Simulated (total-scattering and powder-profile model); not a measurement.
# Distances between atoms in ZnSe: the function G(r)

Stilleite (ZnSe) in the cubic space group F4̄3m, with a = 5.668 Å. Total scattering of neutrons by this structure would give the G(r) below, computed and cut at Q = 25 Å⁻¹.

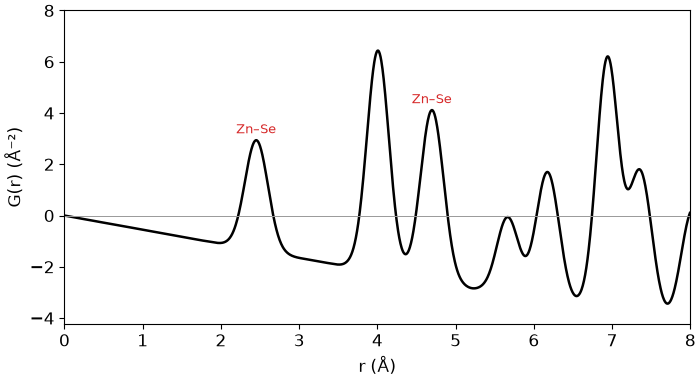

Zn–Se pairs make the first peak, at 2.45 Å. In the structure Zn has four Se neighbours at 2.45 Å. Next come Se–Se pairs at 4.01 Å and Zn–Zn pairs at 4.01 Å. Below the first distance there are no pairs, so G(r) falls along −4πρ₀r, here with ρ₀ = 0.044 atoms/Å³.
